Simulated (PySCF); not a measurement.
# A series of single points on Al

System: Al (1 atom in the cell).
Method: Kohn-Sham DFT of a periodic cell in Gaussian orbitals, RPBE, DZVP-MOLOPT-SR/GTH-PBE, no spin polarisation (PySCF 2.14.0).

The 7 runs differ only in the geometry, by an even scaling of the cell at fixed fractional positions. The structure derives from an entry of the Crystallography Open Database.

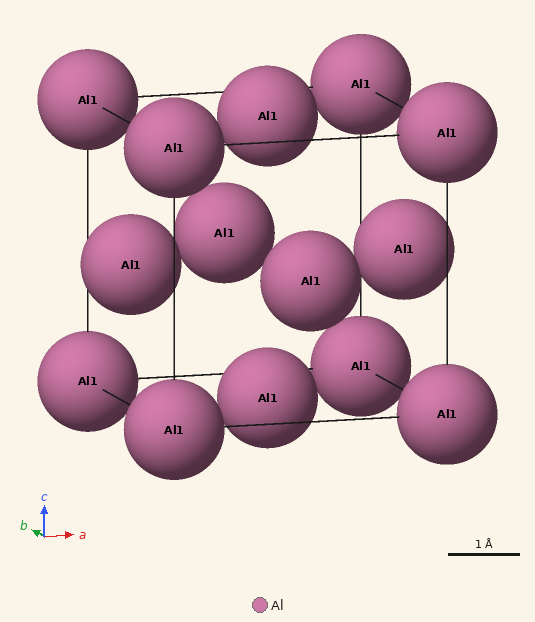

Figure 1. The structure of run 4 (spheres-only view of the cell 4 times as large as that of the calculation, set on its symmetry axes, seen slightly off an axis; atoms are numbered from 1 in the order of the input). An atom can appear more than once, as a periodic image.

**Input file of run 4**
```python
import json
import numpy as np
from pyscf.pbc import gto, scf, dft, df
from pyscf.pbc.tools import pyscf_ase
import spglib
from ase import Atoms
from ase.io import read

conv = read('Al.cif')
a, x, z = spglib.find_primitive((conv.cell[:], conv.get_scaled_positions(), conv.numbers), symprec=1e-4)
atoms = Atoms(z, cell=a, scaled_positions=x, pbc=True)
cell = pyscf_ase.cell_from_ase(atoms)
cell.basis = 'DZVP-MOLOPT-SR-GTH-q3'
cell.pseudo = 'GTH-PBE-q3'
cell.ke_cutoff = 50  # hartree
cell.exp_to_discard = 0.02
cell.precision = 1e-08
cell.max_memory = 5880  # MB
cell.verbose = 4
cell.build()

res = {}
kpts = cell.make_kpts([10, 10, 10])
mf = dft.KRKS(cell, kpts, xc='GGA_X_RPBE,GGA_C_PBE')
mf = mf.multigrid_numint()
mf = mf.smearing(sigma=0.00183747, method='fermi')  # hartree
mf.conv_tol = 1e-07
mf.max_cycle = 60

atoms.calc = pyscf_ase.PySCF(method=mf)
print('ASE energy = %.8f eV' % atoms.get_potential_energy())
mf = atoms.calc.method_scan
res.update(converged=bool(mf.converged), e_tot=mf.e_tot, nelec=cell.nelectron, nao=cell.nao, mesh=list(map(int, cell.mesh)), a=cell.lattice_vectors().tolist(), coords=cell.atom_coords().tolist(),
           mo_energy=[np.real(x).tolist() for x in mf.mo_energy], mo_occ=[np.real(x).tolist() for x in mf.mo_occ])
res.update(e_free=mf.e_free, e_zero=mf.e_zero)
res.update(kpts=cell.get_scaled_kpts(kpts).tolist())
res['parts'] = {k: float(np.real(v)) for k, v in mf.scf_summary.items() if np.isscalar(v)}
json.dump(res, open('results.json', 'w'))
if not mf.converged:
    raise SystemExit('SCF not converged')

print('levels (eV)')
for i, kp in enumerate(res['kpts'][:40]):
    print('k %7.4f %7.4f %7.4f  ' % tuple(kp), ' '.join('%.3f' % (x * 27.211386) for x in res['mo_energy'][i][:7]))

# Mulliken populations
dm, s = np.asarray(mf.make_rdm1()), np.asarray(mf.get_ovlp())
sites = cell.aoslice_by_atom()[:, 2:]
tot = np.einsum('kij,kji->i', dm, s).real / len(kpts)
res['mulliken'] = [cell.atom_charge(i) - tot[a0:a1].sum() for i, (a0, a1) in enumerate(sites)]
print('Mulliken charges', np.round(res['mulliken'], 5))
res['done'] = True
json.dump(res, open('results.json', 'w'))
```

**File Al.cif of run 4**
```
data_Al
_cell_length_a 4.04961000
_cell_length_b 4.04961000
_cell_length_c 4.04961000
_cell_angle_alpha 90.00000000
_cell_angle_beta 90.00000000
_cell_angle_gamma 90.00000000
_space_group_name_H-M_alt 'Fm-3m'
_space_group_name_Hall '-F 4 2 3'
_space_group_IT_number 225
loop_
_space_group_symop_operation_xyz
'x,y,z'
'-x,-y,-z'
'-y,x,z'
'y,-x,-z'
'-x,-y,z'
'x,y,-z'
'y,-x,z'
'-y,x,-z'
'x,-y,-z'
'-x,y,z'
'-y,-x,-z'
'y,x,z'
'-x,y,-z'
'x,-y,z'
'y,x,-z'
'-y,-x,z'
'z,x,y'
'-z,-x,-y'
'z,-y,x'
'-z,y,-x'
'z,-x,-y'
'-z,x,y'
'z,y,-x'
'-z,-y,x'
'-z,x,-y'
'z,-x,y'
'-z,-y,-x'
'z,y,x'
'-z,-x,y'
'z,x,-y'
'-z,y,x'
'z,-y,-x'
'y,z,x'
'-y,-z,-x'
'x,z,-y'
'-x,-z,y'
'-y,z,-x'
'y,-z,x'
'-x,z,y'
'x,-z,-y'
'-y,-z,x'
'y,z,-x'
'-x,-z,-y'
'x,z,y'
'y,-z,-x'
'-y,z,x'
'x,-z,y'
'-x,z,-y'
'x,y+1/2,z+1/2'
'-x,-y+1/2,-z+1/2'
'-y,x+1/2,z+1/2'
'y,-x+1/2,-z+1/2'
'-x,-y+1/2,z+1/2'
'x,y+1/2,-z+1/2'
'y,-x+1/2,z+1/2'
'-y,x+1/2,-z+1/2'
'x,-y+1/2,-z+1/2'
'-x,y+1/2,z+1/2'
'-y,-x+1/2,-z+1/2'
'y,x+1/2,z+1/2'
'-x,y+1/2,-z+1/2'
'x,-y+1/2,z+1/2'
'y,x+1/2,-z+1/2'
'-y,-x+1/2,z+1/2'
'z,x+1/2,y+1/2'
'-z,-x+1/2,-y+1/2'
'z,-y+1/2,x+1/2'
'-z,y+1/2,-x+1/2'
'z,-x+1/2,-y+1/2'
'-z,x+1/2,y+1/2'
'z,y+1/2,-x+1/2'
'-z,-y+1/2,x+1/2'
'-z,x+1/2,-y+1/2'
'z,-x+1/2,y+1/2'
'-z,-y+1/2,-x+1/2'
'z,y+1/2,x+1/2'
'-z,-x+1/2,y+1/2'
'z,x+1/2,-y+1/2'
'-z,y+1/2,x+1/2'
'z,-y+1/2,-x+1/2'
'y,z+1/2,x+1/2'
'-y,-z+1/2,-x+1/2'
'x,z+1/2,-y+1/2'
'-x,-z+1/2,y+1/2'
'-y,z+1/2,-x+1/2'
'y,-z+1/2,x+1/2'
'-x,z+1/2,y+1/2'
'x,-z+1/2,-y+1/2'
'-y,-z+1/2,x+1/2'
'y,z+1/2,-x+1/2'
'-x,-z+1/2,-y+1/2'
'x,z+1/2,y+1/2'
'y,-z+1/2,-x+1/2'
'-y,z+1/2,x+1/2'
'x,-z+1/2,y+1/2'
'-x,z+1/2,-y+1/2'
'x+1/2,y,z+1/2'
'-x+1/2,-y,-z+1/2'
'-y+1/2,x,z+1/2'
'y+1/2,-x,-z+1/2'
'-x+1/2,-y,z+1/2'
'x+1/2,y,-z+1/2'
'y+1/2,-x,z+1/2'
'-y+1/2,x,-z+1/2'
'x+1/2,-y,-z+1/2'
'-x+1/2,y,z+1/2'
'-y+1/2,-x,-z+1/2'
'y+1/2,x,z+1/2'
'-x+1/2,y,-z+1/2'
'x+1/2,-y,z+1/2'
'y+1/2,x,-z+1/2'
'-y+1/2,-x,z+1/2'
'z+1/2,x,y+1/2'
'-z+1/2,-x,-y+1/2'
'z+1/2,-y,x+1/2'
'-z+1/2,y,-x+1/2'
'z+1/2,-x,-y+1/2'
'-z+1/2,x,y+1/2'
'z+1/2,y,-x+1/2'
'-z+1/2,-y,x+1/2'
'-z+1/2,x,-y+1/2'
'z+1/2,-x,y+1/2'
'-z+1/2,-y,-x+1/2'
'z+1/2,y,x+1/2'
'-z+1/2,-x,y+1/2'
'z+1/2,x,-y+1/2'
'-z+1/2,y,x+1/2'
'z+1/2,-y,-x+1/2'
'y+1/2,z,x+1/2'
'-y+1/2,-z,-x+1/2'
'x+1/2,z,-y+1/2'
'-x+1/2,-z,y+1/2'
'-y+1/2,z,-x+1/2'
'y+1/2,-z,x+1/2'
'-x+1/2,z,y+1/2'
'x+1/2,-z,-y+1/2'
'-y+1/2,-z,x+1/2'
'y+1/2,z,-x+1/2'
'-x+1/2,-z,-y+1/2'
'x+1/2,z,y+1/2'
'y+1/2,-z,-x+1/2'
'-y+1/2,z,x+1/2'
'x+1/2,-z,y+1/2'
'-x+1/2,z,-y+1/2'
'x+1/2,y+1/2,z'
'-x+1/2,-y+1/2,-z'
'-y+1/2,x+1/2,z'
'y+1/2,-x+1/2,-z'
'-x+1/2,-y+1/2,z'
'x+1/2,y+1/2,-z'
'y+1/2,-x+1/2,z'
'-y+1/2,x+1/2,-z'
'x+1/2,-y+1/2,-z'
'-x+1/2,y+1/2,z'
'-y+1/2,-x+1/2,-z'
'y+1/2,x+1/2,z'
'-x+1/2,y+1/2,-z'
'x+1/2,-y+1/2,z'
'y+1/2,x+1/2,-z'
'-y+1/2,-x+1/2,z'
'z+1/2,x+1/2,y'
'-z+1/2,-x+1/2,-y'
'z+1/2,-y+1/2,x'
'-z+1/2,y+1/2,-x'
'z+1/2,-x+1/2,-y'
'-z+1/2,x+1/2,y'
'z+1/2,y+1/2,-x'
'-z+1/2,-y+1/2,x'
'-z+1/2,x+1/2,-y'
'z+1/2,-x+1/2,y'
'-z+1/2,-y+1/2,-x'
'z+1/2,y+1/2,x'
'-z+1/2,-x+1/2,y'
'z+1/2,x+1/2,-y'
'-z+1/2,y+1/2,x'
'z+1/2,-y+1/2,-x'
'y+1/2,z+1/2,x'
'-y+1/2,-z+1/2,-x'
'x+1/2,z+1/2,-y'
'-x+1/2,-z+1/2,y'
'-y+1/2,z+1/2,-x'
'y+1/2,-z+1/2,x'
'-x+1/2,z+1/2,y'
'x+1/2,-z+1/2,-y'
'-y+1/2,-z+1/2,x'
'y+1/2,z+1/2,-x'
'-x+1/2,-z+1/2,-y'
'x+1/2,z+1/2,y'
'y+1/2,-z+1/2,-x'
'-y+1/2,z+1/2,x'
'x+1/2,-z+1/2,y'
'-x+1/2,z+1/2,-y'
loop_
_atom_site_label
_atom_site_type_symbol
_atom_site_symmetry_multiplicity
_atom_site_Wyckoff_symbol
_atom_site_fract_x
_atom_site_fract_y
_atom_site_fract_z
_atom_site_occupancy
Al1 Al 4 a 0.0000000000 0.0000000000 0.0000000000 1
```

Command:
```bash
OMP_NUM_THREADS=4 python -u run.py > log
```

Lattice vectors (Å) and fractional positions of run 4:
```
   0.000000    2.024805    2.024805
   2.024805    0.000000    2.024805
   2.024805    2.024805    0.000000
Al  0.000000  0.000000  0.000000
```

Run 6 has the same physical settings and fractional positions; its lattice vectors (Å) are:
```
   0.000000    2.051450    2.051450
   2.051450    0.000000    2.051450
   2.051450    2.051450    0.000000
```

**Results, with one run withheld**

```tsv
run	volume per atom (Å³)	free energy per atom, from the lowest run given (meV)
1	15.607	8.18
2	15.939	2.31
3	16.271	0.00
4	16.603	0.81
5	16.935	4.35
6	17.267	?
7	17.599	18.35
```

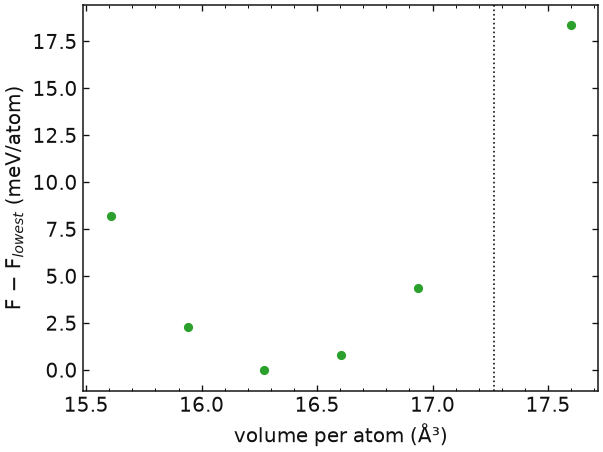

Figure 2. Free energy per atom of the runs given; the dotted line marks run 6.

Estimate the energy of run 6 from the others.

A cubic polynomial in V^(−2/3) (the Birch–Murnaghan form), fitted to the 6 runs given, misses them by under 0.01 meV per atom. With x = V^(−2/3) − 0.15447 Å⁻², it reads F = 0.13963 − 541.95 x + 3.3856e+05 x² + 1.5725e+06 x³ (meV per atom). At run 6 it gives 10.30 meV per atom, and the run itself gives 10.29. The fit has its minimum at 16.345 Å³ per atom, where V d²F/dV² gives 71.9 GPa: the bulk modulus at this level, since symmetry fixes the shape and the positions.

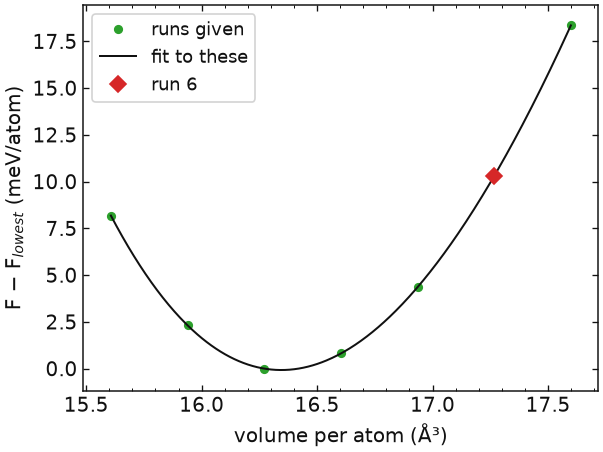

Figure 3. The fit and the withheld run.

**Output, shortened to warnings, some set-up lines, iterations and results (run 6)**
```
[...]
cycle= 1 E= -2.0709923468665  delta_E= -0.00229  |g|= 0.195  |ddm|= 58.5
cycle= 2 E= -2.07100731328963  delta_E= -1.5e-05  |g|= 0.00379  |ddm|= 1.86
cycle= 3 E= -2.07100727220369  delta_E= 4.11e-08  |g|= 0.000109  |ddm|= 0.0254
    sigma = 0.00183747  Optimized mu = 0.281744385357  entropy = 0.148624080723
nelec by numeric integration = 3.0000000000000133
    Total E(T) = -2.07100727430585  Free energy = -2.07128036659546  E0 = -2.07114382045065
Extra cycle  E= -2.07100727430585  delta_E= -2.1e-09  |g|= 2.79e-06  |ddm|= 0.00137
converged SCF energy = -2.07100727430585
ASE energy = -56.35497839 eV
levels (eV)
k  0.0000  0.0000  0.0000   -3.288 20.264 20.264 20.264 21.595 21.595 21.595
k -0.0000 -0.0000  0.1000   -3.032 16.984 19.444 19.444 22.697 22.697 23.421
k -0.0000 -0.0000  0.2000   -2.257 12.848 18.645 18.645 23.031 23.031 24.255
k -0.0000 -0.0000  0.3000   -0.964 9.144 18.291 18.291 21.659 21.659 24.225
k -0.0000 -0.0000  0.4000   0.838 5.908 18.403 18.403 20.215 20.215 23.961
k -0.0000 -0.0000  0.5000   3.083 3.185 18.804 18.804 19.333 19.333 23.836
k -0.0000 -0.0000  0.6000   0.838 5.908 18.403 18.403 20.215 20.215 23.961
k -0.0000 -0.0000  0.7000   -0.964 9.144 18.291 18.291 21.659 21.659 24.225
k -0.0000 -0.0000  0.8000   -2.257 12.848 18.645 18.645 23.031 23.031 24.255
k -0.0000 -0.0000  0.9000   -3.032 16.984 19.444 19.444 22.697 22.697 23.421
k  0.0000  0.1000  0.0000   -3.032 16.984 19.444 19.444 22.697 22.697 23.421
k  0.0000  0.1000  0.1000   -2.948 17.954 17.954 19.185 20.898 24.276 24.276
k  0.0000  0.1000  0.2000   -2.348 14.379 16.949 19.074 20.805 23.349 25.250
k  0.0000  0.1000  0.3000   -1.225 10.532 16.421 18.489 19.611 24.315 24.436
k -0.0000  0.1000  0.4000   0.409 7.152 16.362 17.311 18.991 22.971 25.031
k -0.0000  0.1000  0.5000   2.539 4.232 16.043 16.783 19.400 21.841 25.060
k -0.0000  0.1000  0.6000   1.776 5.152 15.254 17.698 20.390 21.131 25.066
k -0.0000  0.1000  0.7000   -0.190 8.224 14.984 19.043 20.964 21.809 25.110
k -0.0000  0.1000  0.8000   -1.654 11.738 15.231 20.367 21.497 23.363 25.004
k -0.0000  0.1000  0.9000   -2.603 15.408 16.250 21.103 21.527 24.212 24.349
k  0.0000  0.2000  0.0000   -2.257 12.848 18.645 18.645 23.031 23.031 24.255
k  0.0000  0.2000  0.1000   -2.348 14.379 16.949 19.074 20.805 23.349 25.250
k  0.0000  0.2000  0.2000   -1.924 15.775 15.775 16.898 18.362 21.060 27.480
k  0.0000  0.2000  0.3000   -0.972 12.367 15.085 16.177 17.441 21.224 27.239
k  0.0000  0.2000  0.4000   0.493 8.866 14.171 14.862 17.513 23.240 26.068
k  0.0000  0.2000  0.5000   2.452 5.817 12.689 15.104 17.890 24.934 25.540
k  0.0000  0.2000  0.6000   3.216 4.892 11.757 15.825 18.822 24.124 26.826
k  0.0000  0.2000  0.7000   1.096 7.754 11.382 17.045 20.271 23.777 26.829
k -0.0000  0.2000  0.8000   -0.534 10.615 11.973 18.744 21.990 23.633 24.291
k -0.0000  0.2000  0.9000   -1.654 11.738 15.231 20.367 21.497 23.363 25.004
[...]
```

Run times: 7 timed runs behind this needed 47 to 60 s of wall time each (median 49 s), on 4 threads of Arm Neoverse V2. The hosts were shared with other jobs.
